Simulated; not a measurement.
# PbF₂: infrared lines

Fluorocronite (PbF₂), cubic, space group Fm3̄m (No. 225); a = 6.001 Å. Zone-centre modes computed with PBE by linear response, at the computed lattice constants. Each line is drawn with a width of 12 cm⁻¹, chosen for the plot; the lines are those of transverse modes, and the longitudinal ones of polar modes lie higher.

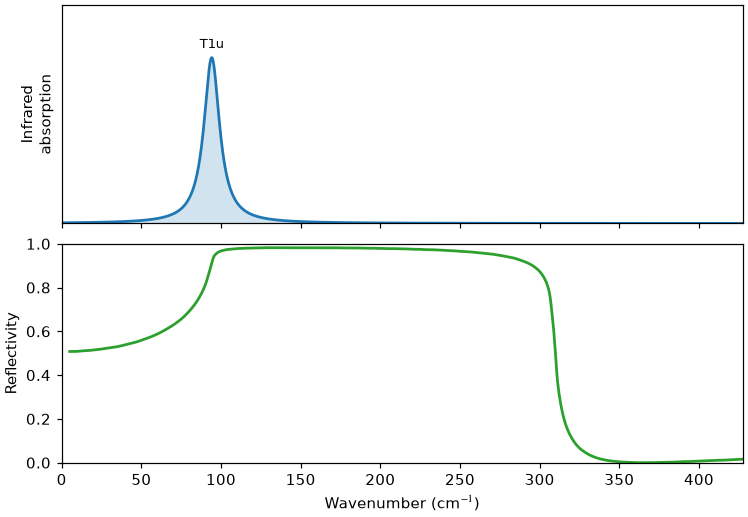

The primitive cell has three atoms, so there are 6 optical modes at the zone centre; they fall on two frequencies. Only the T1u mode at 94.2 cm⁻¹ shows in the infrared spectrum. The vibrations raise the dielectric constant from 3.29 (electrons alone) to 35.4. By the Lyddane–Sachs–Teller relation the longitudinal partner of the single infrared mode then lies at 309 cm⁻¹. More than 80 % of the light is reflected from about 90 to 305 cm⁻¹: the reststrahlen band. The reflectivity treats each mode as an oscillator whose damping is assumed to be 2 % of its frequency.

Cost of the run (DFPT phonons, PBE, PbF2, 3 atoms, k-mesh 6×6×6, cutoff 420 eV): 23 s of wall time on 2 threads of Arm Neoverse N1, shared host.
